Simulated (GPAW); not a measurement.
Consider LiMoO2 (R-3m).

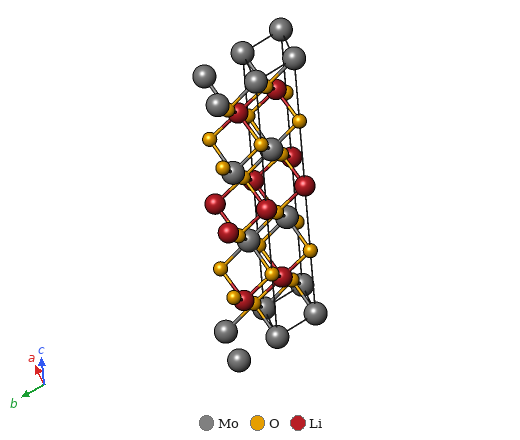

The structure (molybdenum grey, oxygen orange, lithium red). Bonds to atoms that aren't drawn are left out. 1×2×1 conventional cells are drawn. Some periodic images of atoms are drawn too.

```xyz
4
Lattice="1.3846 0.7994 5.3498 -1.3846 0.7994 5.3498 0.0000 -1.5988 5.3498" Properties=species:S:1:pos:R:3 pbc="T T T"
Mo    0.0000    0.0000    0.0000
O     0.0000    0.0000   12.0950
O     0.0000    0.0000    3.9545
Li    0.0000    0.0000    8.0248
```

Absorber: atom 4, with 6 O at 2.05 Å (octahedral, site symmetry -3m). Method: GPAW, LDA, excited-electron core hole (neutral cell), 28-atom cell with 6.8 Å between holes, 5×5×5 k points, dipole transitions, Gaussian full width 0.9 eV up to 4 eV, rising linearly to 3.5 eV at 25 eV.

**Question.** Predict the near-edge structure at the Li K edge.

Main maxima up to 24 eV above the zero (height): 2.7 eV (1.29), 7.6 eV (3.18), 12.4 eV (1.16) and 19.9 eV (0.36). A K edge sees empty p states on the absorber. The total-energy difference is 56.86 eV. One term is added: -3.34 eV, since the hole is spin-paired here and a spin-polarised one costs that much less in the free atom (computed apart). The photon energy is then 53.52 eV. The tabulated edge of the element is 54.7 eV. The functional leaves an error in such absolute values: in the free atom LDA prices this hole 1.0 eV below PBE (computed apart), and PBE is itself good to a few eV.

The Li K spectrum (energy from the lowest empty level; intensity scaled to a mean of 1 over the first 20 eV; polarised curves are means over the symmetry-equivalent atoms):

| E (eV) | isotropic | ε ⊥ c | ε ∥ c |
| --- | --- | --- | --- |
| -2.0 | 0.00 | 0.00 | 0.00 |
| -0.5 | 0.01 | 0.01 | 0.01 |
| 1.0 | 0.06 | 0.07 | 0.05 |
| 2.5 | 1.23 | 1.34 | 1.01 |
| 4.0 | 0.18 | 0.16 | 0.21 |
| 5.5 | 2.26 | 2.90 | 0.97 |
| 7.0 | 3.03 | 2.95 | 3.19 |
| 8.5 | 2.26 | 1.24 | 4.30 |
| 10.0 | 0.87 | 0.79 | 1.04 |
| 11.5 | 0.99 | 1.27 | 0.44 |
| 13.0 | 1.06 | 1.48 | 0.22 |
| 14.5 | 0.52 | 0.66 | 0.25 |
| 16.0 | 0.29 | 0.24 | 0.40 |
| 17.5 | 0.28 | 0.22 | 0.39 |
| 19.0 | 0.34 | 0.25 | 0.52 |
| 20.5 | 0.35 | 0.25 | 0.56 |
| 22.0 | 0.30 | 0.25 | 0.39 |
| 23.5 | 0.28 | 0.25 | 0.34 |
| 25.0 | 0.31 | 0.30 | 0.33 |
| 26.5 | 0.38 | 0.41 | 0.31 |
| 28.0 | 0.45 | 0.51 | 0.32 |
| 29.5 | 0.46 | 0.53 | 0.32 |
| 31.0 | 0.42 | 0.49 | 0.28 |

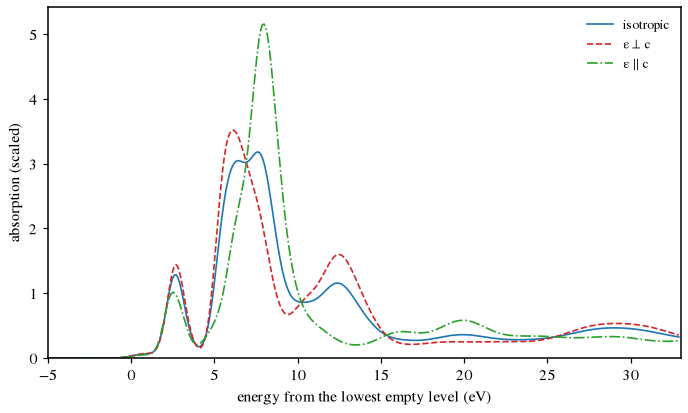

The Li K edge.

The primitive cell holds an odd number of electrons, so a spin-paired run has to come out metallic; that is right for a metal, but some such compounds are magnetic or distorted insulators. The structure is a computed Materials Project entry and may be a hypothetical form.

Measured cost of the runs behind these results (GPAW, LDA, LiMoO2, cutoff 500 eV), all on 4 MPI ranks of Arm Neoverse V2, shared host:

| run | atoms | k-mesh | spectrum's k-mesh | empty bands | core hole | wall time |
| --- | --- | --- | --- | --- | --- | --- |
| SCF | 4 | 10×10×10 | – | – | – | 62 s |
| core-level spectrum | 28 | 4×4×4 | 5×5×5 | 186 | XCH | 22 min |

[Banner, clock and machine lines of the logs are left out without a mark of their own.]

[Logs are printed without paths, hosts, clocks, repeated set-up lines and the standing remarks that a program may print on its own settings, such as how far it seeks lower states.]

[Hosts, paths, dates, database ids (printed as entryN), source tags and the programs' standing remarks are cut or masked in the printed files.]

[Lists of maxima count a maximum above −3 eV only where it reaches 4 % of the highest in the window and stands out from its surroundings by 2 % of it (1.5 % where it reaches 55 %); shoulders and weaker maxima are passed over, and of the rest the first, up to two pre-edge ones and the few strongest are named.]
